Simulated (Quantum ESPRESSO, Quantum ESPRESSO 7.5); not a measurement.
# Work-function anisotropy of Ag

Which face of Ag holds its electrons most tightly, and does packing explain the order?

Method: plane-wave DFT, PBE, PseudoDojo norm-conserving pseudopotentials (geometry by pw.x at PBE, GBRV ultrasoft), in Quantum ESPRESSO 7.5.

Experimental background.

“Anisotropic work function of elemental crystals” (2019, arxiv:1902.07811) quotes from earlier work for Ag (clean single-crystal faces): work function of (111) (clean (111) face) 4.53 eV; work function of (100) (clean (100) face) 4.36 eV; work function of (110) (clean (110) face) 4.1 eV.

This is a report of a sequence of runs, with most program output left out.

## Step 1: Set-up

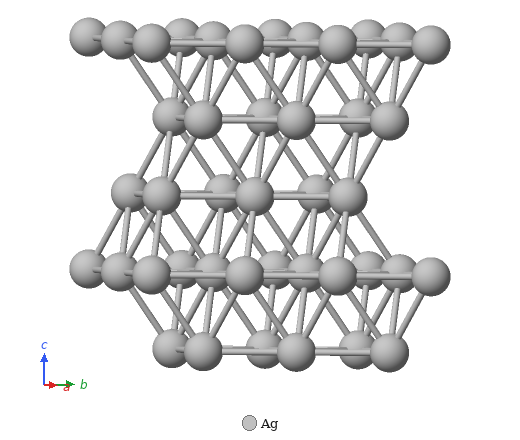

The cell as given, from the side, with the c axis up (silver light grey). 2×3×1 cells are drawn. Some periodic images of atoms are drawn too.

The cell holds 5 atoms: 5 Ag. Cell: a = 2.892 Å, b = 2.892 Å, c = 25.445 Å, α = 90.0°, β = 90.0°, γ = 60.0°. It derives from Ag. Vacuum lies along c.

## Step 2: Relaxing the ions of (111), PBE

The free layers are relaxed; atoms flagged 0 0 0 stay at their bulk places.

111.relax.in

```
&control
  prefix = '111.relax'
  outdir = './out'
  pseudo_dir = './pseudo'
  nstep = 40
  forc_conv_thr = 0.001
  calculation = 'relax'
/
&system
  ibrav = 0
  nat = 5
  ntyp = 1
  ecutwfc = 40
  ecutrho = 200
  occupations = 'smearing'
  smearing = 'mv'
  degauss = 0.02
/
&electrons
  conv_thr = 1e-07
  mixing_beta = 0.4
  electron_maxstep = 120
  mixing_mode = 'local-TF'
/
&ions
/
ATOMIC_SPECIES
  Ag  107.8682  ag_pbe_v1.4.uspp.F.UPF
CELL_PARAMETERS angstrom
  2.89206673505298 0.00000000000000 0.00000000000000
  1.44603336752649 2.50460326199580 0.00000000000000
  0.00000000000000 0.00000000000000 25.44545040394228
ATOMIC_POSITIONS crystal
  Ag  0.666666666700 0.666666666700 0.314398050457
  Ag  0.000000000000 0.000000000000 0.407199025229
  Ag  0.333333333300 0.333333333300 0.500000000000 0 0 0
  Ag  0.666666666700 0.666666666700 0.592800974771
  Ag  0.000000000000 0.000000000000 0.685601949543
K_POINTS automatic
  12 12 1 0 0 0
```

Command:

```bash
$ OMP_NUM_THREADS=1 mpirun -n 4 pw.x -nk 4 -in 111.relax.in > 111.relax.out
```

It took 5.8 min on 4 MPI ranks of Arm Neoverse V2, shared host; peak memory 0.59 GiB.

Relaxation path:

| step | energy less that of the first step (eV) | largest force (eV/Å) |
| --- | --- | --- |
| 1 | 0.0000 | 0.1709 |
| 2 | -0.0012 | 0.1529 |
| 3 | -0.0024 | 0.1453 |
| 4 | -0.0040 | 0.1279 |
| 5 | -0.0060 | 0.1028 |
| 6 | -0.0083 | 0.0708 |
| 7 | -0.0104 | 0.1094 |
| 8 | -0.0118 | 0.1354 |
| 9 | -0.0128 | 0.1348 |
| 10 | -0.0143 | 0.1157 |
| 11 | -0.0164 | 0.0515 |
| 12 | -0.0169 | 0.0163 |

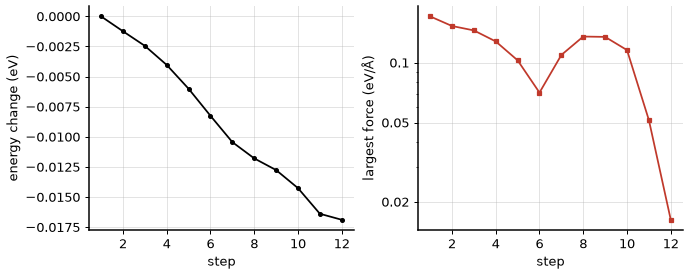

Energy and largest force along the relaxation.

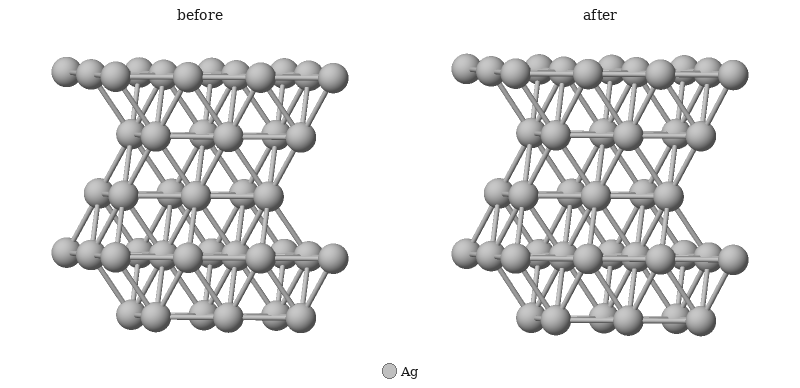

Before and after, at one scale.

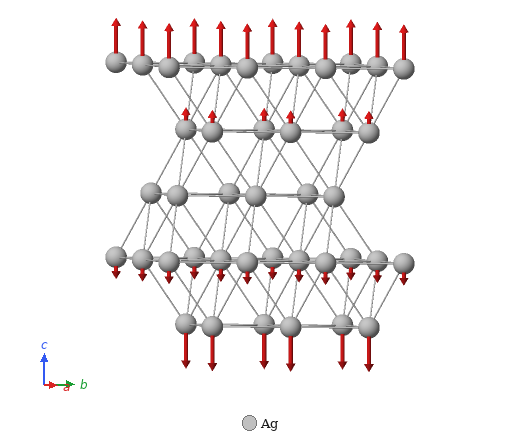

Displacements in the relaxation, exaggerated; the longest in the cell stands for 0.12 Å. 2×3×1 cells are drawn. Some periodic images of atoms are drawn too.

The atoms that moved most (Å):

| atom | dx | dy | dz | length |
| --- | --- | --- | --- | --- |
| Ag1 | 0.000 | 0.000 | -0.121 | 0.121 |
| Ag5 | 0.000 | 0.000 | 0.121 | 0.121 |
| Ag4 | 0.000 | 0.000 | 0.044 | 0.044 |
| Ag2 | 0.000 | 0.000 | -0.044 | 0.044 |

The relaxation lowers the energy by 3 meV an atom. On the free atoms the largest force ends at 0.016 eV/Å.

Read from the output:

```
free energy  : -20109.9417 eV
Fermi energy : 5.610 eV
```

## Step 3: SCF with pw.x of (111), PBE

Both faces of the slab are alike, so a plain periodic cell serves and symmetry is kept.

Level of this step: plane-wave DFT, PBE, PseudoDojo norm-conserving pseudopotentials (Quantum ESPRESSO 7.5).

111.pbe.in

```
&control
  prefix = '111.pbe'
  outdir = './out'
  pseudo_dir = './pseudo'
  calculation = 'scf'
  tprnfor = .true.
/
&system
  ibrav = 0
  nat = 5
  ntyp = 1
  ecutwfc = 74
  ecutrho = 296
  occupations = 'smearing'
  smearing = 'mv'
  degauss = 0.02
/
&electrons
  conv_thr = 1e-07
  mixing_beta = 0.4
  electron_maxstep = 120
  mixing_mode = 'local-TF'
/
ATOMIC_SPECIES
  Ag  107.8682  Ag.dojo-sr-pbe-0.4.1-standard.upf
CELL_PARAMETERS angstrom
  2.89206673505298 0.00000000000000 0.00000000000000
  1.44603336752649 2.50460326199580 0.00000000000000
  0.00000000000000 0.00000000000000 25.44545040394228
ATOMIC_POSITIONS crystal
  Ag  0.666666666700 0.666666666700 0.309644946000
  Ag  0.000000000000 0.000000000000 0.405455511500
  Ag  0.333333333300 0.333333333300 0.500000000000
  Ag  0.666666666700 0.666666666700 0.594544488500
  Ag  0.000000000000 0.000000000000 0.690355054000
K_POINTS automatic
  12 12 1 0 0 0
```

Command:

```bash
$ OMP_NUM_THREADS=1 mpirun -n 4 pw.x -nk 4 -in 111.pbe.in > 111.pbe.out
```

The job ended after 71 s (4 MPI ranks; peak memory 0.87 GiB).

This step gave:

```
free energy  : -21090.6190 eV
Fermi energy : 5.644 eV
```

## Step 4: Electrostatic potential of (111)

plot_num = 11 writes the bare and Hartree potential. It leaves out exchange and correlation, which fade slowly, so it flattens close to the surface.

111.pbe.pot.in

```
&inputpp
  prefix = '111.pbe'
  outdir = './out'
  filplot = '111.pbe.pot.dat'
  plot_num = 11
/
```

Command:

```bash
$ OMP_NUM_THREADS=1 mpirun -n 4 pp.x -in 111.pbe.pot.in > 111.pbe.pot.out
```

Elapsed: 0.72 s, on 4 MPI ranks; peak memory 0.09 GiB.

Read from the output:

```
work function of the upper face                                       : 4.520 eV
slope of the potential above                                          : 2.37e-4 eV/Å
upper vacuum line continued to the top atoms, over the Fermi level    : 4.519 eV
work function of the lower face                                       : 4.520 eV
slope of the potential below                                          : -1.72e-4 eV/Å
lower vacuum line continued to the bottom atoms, over the Fermi level : 4.519 eV
```

The potential energy, planar mean oscillates, so the rows of the table below give means over windows of 2.45 Å about each position, cut where the curve ends. Its maxima inside the range that stand out by 2 % of the span (Å: eV): 9.0: 1.14, 11.5: 1.07, 13.9: 1.07, 16.4: 1.14. Its minima: 7.9: -28.9, 10.3: -29.0, 12.7: -29.1, 15.2: -29.0, 17.5: -28.9.

Electrostatic potential energy of an electron; zero at the Fermi level. Table of potential energy, planar mean by z; means over each step:

| z (Å) | potential energy, planar mean (eV) |
| --- | --- |
| 1.23 | 4.52 |
| 3.68 | 4.52 |
| 6.12 | 2.53 |
| 8.58 | -10.3 |
| 11.03 | -10.6 |
| 13.47 | -10.5 |
| 15.93 | -10.4 |
| 18.38 | -7.78 |
| 20.83 | 4.48 |
| 23.28 | 4.52 |

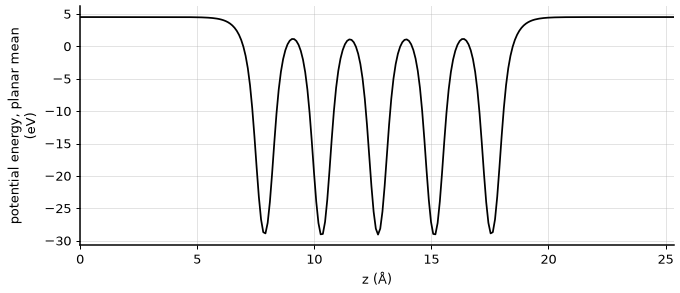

Potential energy, planar mean against z.

## Step 5: Ground state of (111), PBEsol

The same atoms under a second functional.

Level of this step: plane-wave DFT, PBEsol, PseudoDojo norm-conserving pseudopotentials (Quantum ESPRESSO 7.5).

111.pbesol.in, as its differences from the input of step 3:

```diff
@@ -1,3 +1,3 @@
 &control
-  prefix = '111.pbe'
+  prefix = '111.pbesol'
   outdir = './out'
@@ -24,3 +24,3 @@
 ATOMIC_SPECIES
-  Ag  107.8682  Ag.dojo-sr-pbe-0.4.1-standard.upf
+  Ag  107.8682  Ag.dojo-sr-pbesol-0.4.1-standard.upf
 CELL_PARAMETERS angstrom
```

Command:

```bash
$ OMP_NUM_THREADS=1 mpirun -n 4 pw.x -nk 4 -in 111.pbesol.in > 111.pbesol.out
```

Run time: 71 s. Hardware: 4 MPI ranks; peak memory 0.88 GiB; 4.7 min of CPU time.

This step gave:

| Item | Value |
| --- | --- |
| free energy | -21073.8611 eV |
| Fermi energy | 5.470 eV |

## Step 6: Potential by pp.x of (111)

111.pbesol.pot.in

```
&inputpp
  prefix = '111.pbesol'
  outdir = './out'
  filplot = '111.pbesol.pot.dat'
  plot_num = 11
/
```

Command:

```bash
$ OMP_NUM_THREADS=1 mpirun -n 4 pp.x -in 111.pbesol.pot.in > 111.pbesol.pot.out
```

Wall time 0.71 s (4 MPI ranks); peak memory 0.11 GiB; 2.5 s of CPU time.

Read from the output:

```
work function of the upper face                                       : 4.656 eV
slope of the potential above                                          : 1.95e-4 eV/Å
upper vacuum line continued to the top atoms, over the Fermi level    : 4.655 eV
work function of the lower face                                       : 4.656 eV
slope of the potential below                                          : -1.42e-4 eV/Å
lower vacuum line continued to the bottom atoms, over the Fermi level : 4.655 eV
```

On (111) the work function under PBEsol lies +0.14 eV from PBE's.

## Step 7: Relaxing the ions of (100), PBE

Level of this step: plane-wave DFT, PBE, GBRV ultrasoft pseudopotentials (Quantum ESPRESSO 7.5).

100.relax.in

```
&control
  prefix = '100.relax'
  outdir = './out'
  pseudo_dir = './pseudo'
  nstep = 40
  forc_conv_thr = 0.001
  calculation = 'relax'
/
&system
  ibrav = 0
  nat = 5
  ntyp = 1
  ecutwfc = 40
  ecutrho = 200
  occupations = 'smearing'
  smearing = 'mv'
  degauss = 0.02
/
&electrons
  conv_thr = 1e-07
  mixing_beta = 0.4
  electron_maxstep = 120
  mixing_mode = 'local-TF'
/
&ions
/
ATOMIC_SPECIES
  Ag  107.8682  ag_pbe_v1.4.uspp.F.UPF
CELL_PARAMETERS angstrom
  2.89206673505298 0.00000000000000 0.00000000000000
  0.00000000000000 2.89206673505298 0.00000000000000
  0.00000000000000 0.00000000000000 24.18000000000000
ATOMIC_POSITIONS crystal
  Ag  0.000000000000 0.000000000000 0.330851943755
  Ag  0.500000000000 0.500000000000 0.415425971878
  Ag  0.000000000000 0.000000000000 0.500000000000 0 0 0
  Ag  0.500000000000 0.500000000000 0.584574028122
  Ag  0.000000000000 0.000000000000 0.669148056245
K_POINTS automatic
  10 10 1 0 0 0
```

Command:

```bash
$ OMP_NUM_THREADS=1 mpirun -n 4 pw.x -nk 4 -in 100.relax.in > 100.relax.out
```

The job ended after 6.8 min (4 MPI ranks; peak memory 0.63 GiB).

Relaxation path:

| step | energy less that of the first step (eV) | largest force (eV/Å) |
| --- | --- | --- |
| 1 | 0.0000 | 0.1223 |
| 2 | -0.0009 | 0.1107 |
| 3 | -0.0020 | 0.1016 |
| 4 | -0.0035 | 0.0970 |
| 5 | -0.0056 | 0.0978 |
| 6 | -0.0083 | 0.0963 |
| 7 | -0.0115 | 0.0900 |
| 8 | -0.0145 | 0.0784 |
| 9 | -0.0160 | 0.0694 |
| 10 | -0.0163 | 0.0659 |
| 11 | -0.0168 | 0.0482 |
| 12 | -0.0173 | 0.0090 |

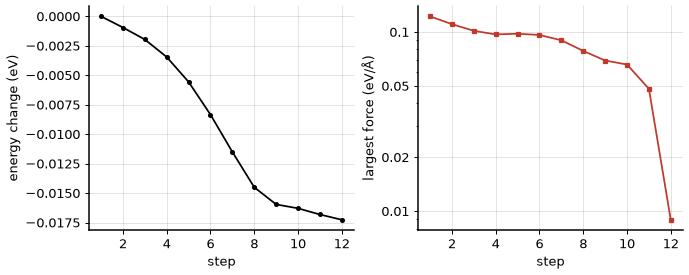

Energy and largest force along the relaxation.

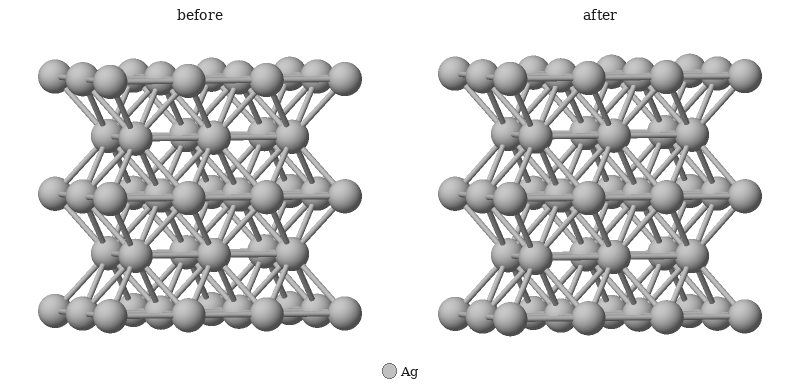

Before and after, at one scale.

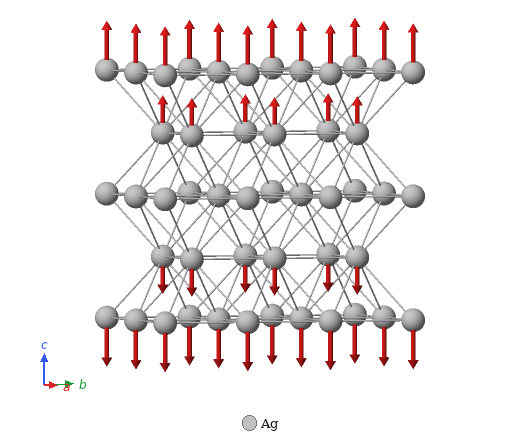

Displacements in the relaxation, exaggerated; the longest in the cell stands for 0.10 Å. 2×3×1 cells are drawn. Some periodic images of atoms are drawn too.

The atoms that moved most (Å):

| atom | dx | dy | dz | length |
| --- | --- | --- | --- | --- |
| Ag5 | 0.000 | 0.000 | 0.103 | 0.103 |
| Ag1 | 0.000 | 0.000 | -0.103 | 0.103 |
| Ag4 | 0.000 | 0.000 | 0.072 | 0.072 |
| Ag2 | 0.000 | 0.000 | -0.072 | 0.072 |

The relaxation lowers the energy by 3 meV an atom. On the free atoms the largest force ends at 0.009 eV/Å.

Numbers from this step:

```
free energy  : -20109.7798 eV
Fermi energy : 4.986 eV
```

## Step 8: SCF with pw.x of (100), PBE

Level of this step: plane-wave DFT, PBE, PseudoDojo norm-conserving pseudopotentials (Quantum ESPRESSO 7.5).

100.pbe.in

```
&control
  prefix = '100.pbe'
  outdir = './out'
  pseudo_dir = './pseudo'
  calculation = 'scf'
  tprnfor = .true.
/
&system
  ibrav = 0
  nat = 5
  ntyp = 1
  ecutwfc = 74
  ecutrho = 296
  occupations = 'smearing'
  smearing = 'mv'
  degauss = 0.02
/
&electrons
  conv_thr = 1e-07
  mixing_beta = 0.4
  electron_maxstep = 120
  mixing_mode = 'local-TF'
/
ATOMIC_SPECIES
  Ag  107.8682  Ag.dojo-sr-pbe-0.4.1-standard.upf
CELL_PARAMETERS angstrom
  2.89206673505298 0.00000000000000 0.00000000000000
  0.00000000000000 2.89206673505298 0.00000000000000
  0.00000000000000 0.00000000000000 24.18000000000000
ATOMIC_POSITIONS crystal
  Ag  0.000000000000 0.000000000000 0.326602437500
  Ag  0.500000000000 0.500000000000 0.412437775000
  Ag  0.000000000000 0.000000000000 0.500000000000
  Ag  0.500000000000 0.500000000000 0.587562225000
  Ag  0.000000000000 0.000000000000 0.673397562500
K_POINTS automatic
  10 10 1 0 0 0
```

Command:

```bash
$ OMP_NUM_THREADS=1 mpirun -n 4 pw.x -nk 4 -in 100.pbe.in > 100.pbe.out
```

It took 83 s on 4 MPI ranks; peak memory 0.95 GiB.

Numbers from this step:

| Item | Value |
| --- | --- |
| free energy | -21090.4563 eV |
| Fermi energy | 5.019 eV |

## Step 9: Potential by pp.x of (100)

100.pbe.pot.in

```
&inputpp
  prefix = '100.pbe'
  outdir = './out'
  filplot = '100.pbe.pot.dat'
  plot_num = 11
/
```

Command:

```bash
$ OMP_NUM_THREADS=1 mpirun -n 4 pp.x -in 100.pbe.pot.in > 100.pbe.pot.out
```

The job ended after 0.72 s (4 MPI ranks; peak memory 0.12 GiB; 2.5 s of CPU time).

This step gave:

* work function of the upper face: 4.130 eV
* slope of the potential above: 1.98e-4 eV/Å
* upper vacuum line continued to the top atoms, over the Fermi level: 4.129 eV
* work function of the lower face: 4.130 eV
* slope of the potential below: -1.43e-4 eV/Å
* lower vacuum line continued to the bottom atoms, over the Fermi level: 4.130 eV

The potential energy, planar mean oscillates, so the rows of the table below give means over windows of 2.08 Å about each position, cut where the curve ends. Its maxima inside the range that stand out by 2 % of the span (Å: eV): 9.0: -0.660, 11.1: -0.309, 13.1: -0.309, 15.2: -0.660. Its minima: 7.9: -24.6, 10.0: -24.7, 12.1: -24.7, 14.2: -24.7, 16.2: -24.6.

Electrostatic potential energy of an electron; zero at the Fermi level. Potential energy, planar mean against z; means over each step:

| z (Å) | potential energy, planar mean (eV) |
| --- | --- |
| 1.04 | 4.13 |
| 3.12 | 4.13 |
| 5.20 | 4.03 |
| 7.28 | -8.31 |
| 9.36 | -10.7 |
| 11.44 | -10.3 |
| 13.52 | -10.3 |
| 15.60 | -10.7 |
| 17.68 | 0.836 |
| 19.76 | 4.12 |
| 21.84 | 4.13 |
| 23.92 | 4.13 |

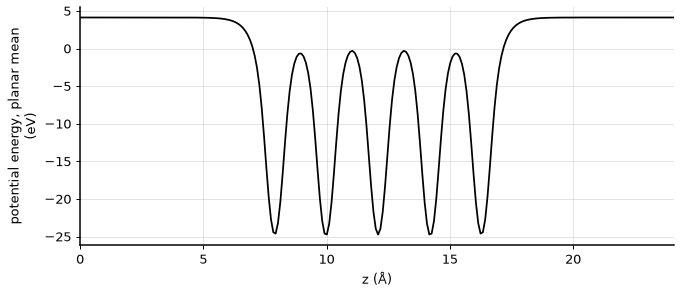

Potential energy, planar mean against z.

## Step 10: Self-consistent run of (100), PBEsol

Level of this step: plane-wave DFT, PBEsol, PseudoDojo norm-conserving pseudopotentials (Quantum ESPRESSO 7.5).

100.pbesol.in, as its differences from the input of step 8:

```diff
@@ -1,3 +1,3 @@
 &control
-  prefix = '100.pbe'
+  prefix = '100.pbesol'
   outdir = './out'
@@ -24,3 +24,3 @@
 ATOMIC_SPECIES
-  Ag  107.8682  Ag.dojo-sr-pbe-0.4.1-standard.upf
+  Ag  107.8682  Ag.dojo-sr-pbesol-0.4.1-standard.upf
 CELL_PARAMETERS angstrom
```

Command:

```bash
$ OMP_NUM_THREADS=1 mpirun -n 4 pw.x -nk 4 -in 100.pbesol.in > 100.pbesol.out
```

Run time: 82 s. Hardware: 4 MPI ranks; peak memory 0.95 GiB; 5.4 min of CPU time.

Read from the output:

```
free energy  : -21073.6252 eV
Fermi energy : 4.853 eV
```

## Step 11: Electrostatic potential of (100)

100.pbesol.pot.in

```
&inputpp
  prefix = '100.pbesol'
  outdir = './out'
  filplot = '100.pbesol.pot.dat'
  plot_num = 11
/
```

Command:

```bash
$ OMP_NUM_THREADS=1 mpirun -n 4 pp.x -in 100.pbesol.pot.in > 100.pbesol.pot.out
```

Run time: 0.72 s. Hardware: 4 MPI ranks; peak memory 0.12 GiB; 2.5 s of CPU time.

Numbers from this step:

- work function of the upper face: 4.256 eV
- slope of the potential above: 1.62e-4 eV/Å
- upper vacuum line continued to the top atoms, over the Fermi level: 4.256 eV
- work function of the lower face: 4.256 eV
- slope of the potential below: -1.17e-4 eV/Å
- lower vacuum line continued to the bottom atoms, over the Fermi level: 4.256 eV

On (100) the work function under PBEsol lies +0.13 eV from PBE's.

## Step 12: Relaxation with pw.x of (110), PBE

Level of this step: plane-wave DFT, PBE, GBRV ultrasoft pseudopotentials (Quantum ESPRESSO 7.5).

System of this step: Ag(110), 7 layers. The cell holds 7 atoms: 7 Ag. Cell: a = 4.090 Å, b = 2.892 Å, c = 24.676 Å, α = 90.0°, β = 90.0°, γ = 90.0°. It derives from Ag. Vacuum lies along c.

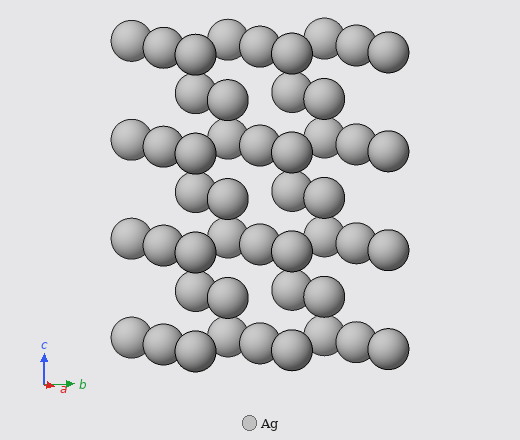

The cell of this step (silver light grey). 2×2×1 cells are drawn. Some periodic images of atoms are drawn too.

110.relax.in

```
&control
  prefix = '110.relax'
  outdir = './out'
  pseudo_dir = './pseudo'
  nstep = 40
  forc_conv_thr = 0.001
  calculation = 'relax'
/
&system
  ibrav = 0
  nat = 7
  ntyp = 1
  ecutwfc = 40
  ecutrho = 200
  occupations = 'smearing'
  smearing = 'mv'
  degauss = 0.02
/
&electrons
  conv_thr = 1e-07
  mixing_beta = 0.4
  electron_maxstep = 120
  mixing_mode = 'local-TF'
/
&ions
/
ATOMIC_SPECIES
  Ag  107.8682  ag_pbe_v1.4.uspp.F.UPF
CELL_PARAMETERS angstrom
  4.09000000000000 0.00000000000000 0.00000000000000
  0.00000000000000 2.89206673505298 0.00000000000000
  0.00000000000000 0.00000000000000 24.67620020515894
ATOMIC_POSITIONS crystal
  Ag  0.000000000000 0.000000000000 0.324199023087
  Ag  0.500000000000 0.500000000000 0.382799348724
  Ag  0.000000000000 0.000000000000 0.441399674362 0 0 0
  Ag  0.500000000000 0.500000000000 0.500000000000 0 0 0
  Ag  0.000000000000 0.000000000000 0.558600325638 0 0 0
  Ag  0.500000000000 0.500000000000 0.617200651276
  Ag  0.000000000000 0.000000000000 0.675800976913
K_POINTS automatic
  8 10 1 0 0 0
```

Command:

```bash
$ OMP_NUM_THREADS=1 mpirun -n 4 pw.x -nk 4 -in 110.relax.in > 110.relax.out
```

Run time: 18 min. Hardware: 4 MPI ranks; peak memory 1.1 GiB; 72 min of CPU time.

Relaxation path:

| step | energy less that of the first step (eV) | largest force (eV/Å) |
| --- | --- | --- |
| 1 | 0.0000 | 0.3347 |
| 2 | -0.0046 | 0.3030 |
| 3 | -0.0091 | 0.2711 |
| 4 | -0.0148 | 0.2234 |
| 5 | -0.0212 | 0.1537 |
| 6 | -0.0263 | 0.0583 |
| 7 | -0.0272 | 0.0750 |
| 8 | -0.0274 | 0.0737 |
| 9 | -0.0279 | 0.0670 |
| 10 | -0.0284 | 0.0538 |
| 11 | -0.0290 | 0.0330 |
| 12 | -0.0294 | 0.0050 |

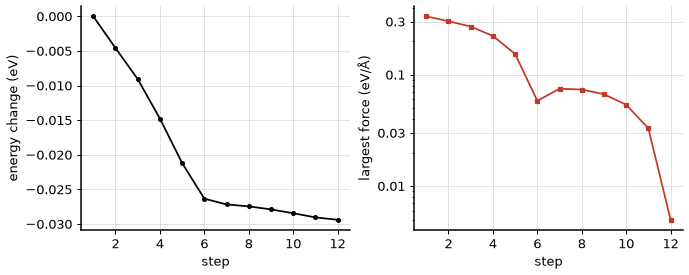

Energy and largest force along the relaxation.

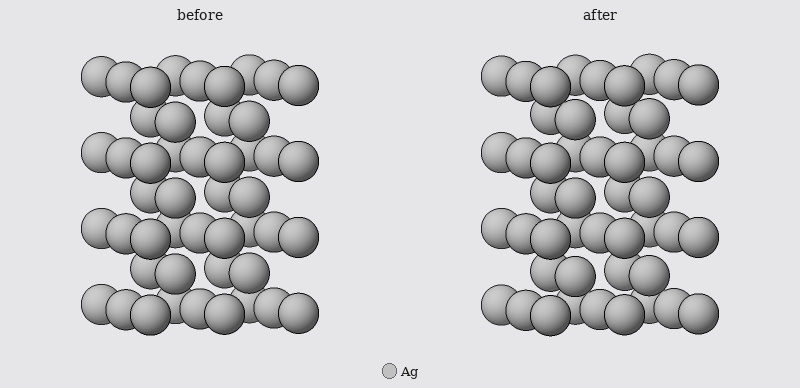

The structure before and after the relaxation, drawn at the same scale.

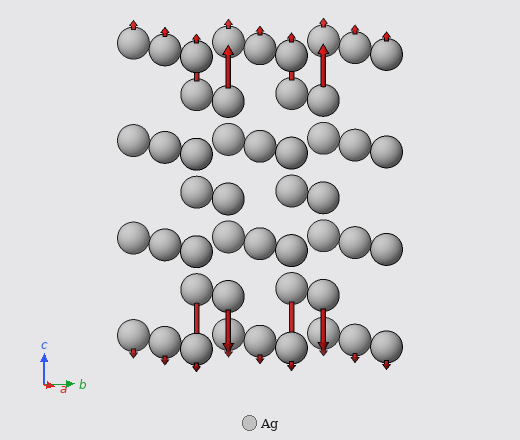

Displacements in the relaxation, exaggerated; the longest in the cell stands for 0.10 Å. 2×2×1 cells are drawn. Some periodic images of atoms are drawn too.

The atoms that moved most (Å):

| atom | dx | dy | dz | length |
| --- | --- | --- | --- | --- |
| Ag2 | 0.000 | 0.000 | -0.096 | 0.096 |
| Ag6 | 0.000 | 0.000 | 0.096 | 0.096 |
| Ag7 | 0.000 | 0.000 | 0.022 | 0.022 |
| Ag1 | 0.000 | 0.000 | -0.022 | 0.022 |

The relaxation lowers the energy by 4 meV an atom. On the free atoms the largest force ends at 0.005 eV/Å.

This step gave:

- free energy: -28153.5777 eV
- Fermi energy: 4.661 eV

(Continued in part 2 of 2.)

[Logs are printed without paths, hosts, clocks, repeated set-up lines and the standing remarks that a program may print on its own settings, such as how far it seeks lower states.]

[Hosts, paths, dates, database ids (printed as entryN), source tags and the programs' standing remarks are cut or masked in the printed files.]

[Maps of the electrostatic potential energy from the unnamed code leave out the sawtooth potential of an applied field or a dipole correction, so their vacuum need not be flat; planar profiles and work functions include it.]
